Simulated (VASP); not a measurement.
# Bands of ZrGeS along high-symmetry lines, by element

ZrGeS (space group P4/nmm, No. 129), a = 3.720 Å and c = 8.227 Å. An r²SCAN calculation by VASP (8 × 8 × 4 k-points). The size of the dots shows how much of each state lies on each element, as shares of the weight projected on atoms.

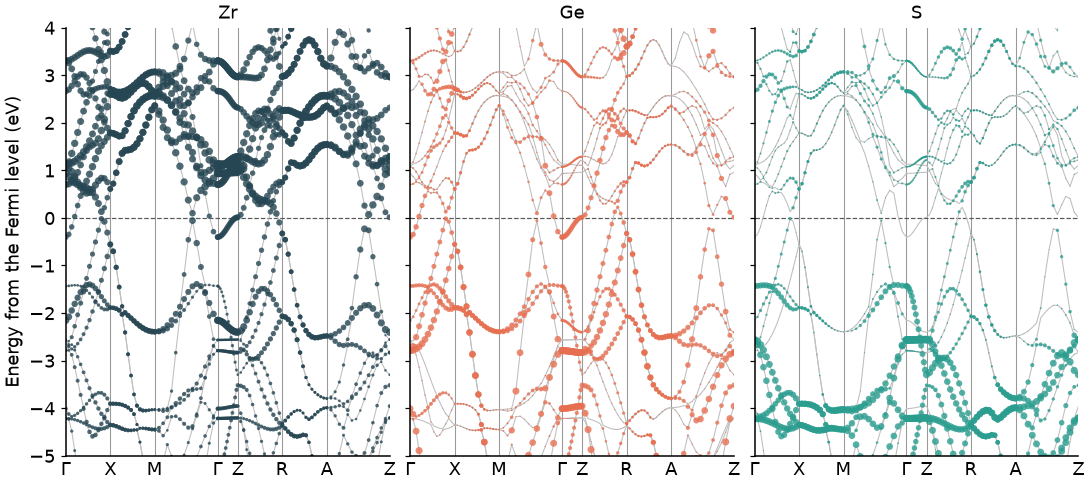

Within 0.3 eV of the Fermi level the states on these lines have 62 % of their weight on Zr, 34 % on Ge and 4 % on S. The run leaves out spin–orbit coupling, which splits some of these bands by up to a few tenths of an eV.

Measured cost: 5.2 min on 4 MPI ranks of Intel Xeon Platinum 8488C (Sapphire Rapids), shared host (VASP, SCF and bands, r2SCAN, ZrGeS, 6 atoms, k-mesh 8×8×4, cutoff 410 eV).
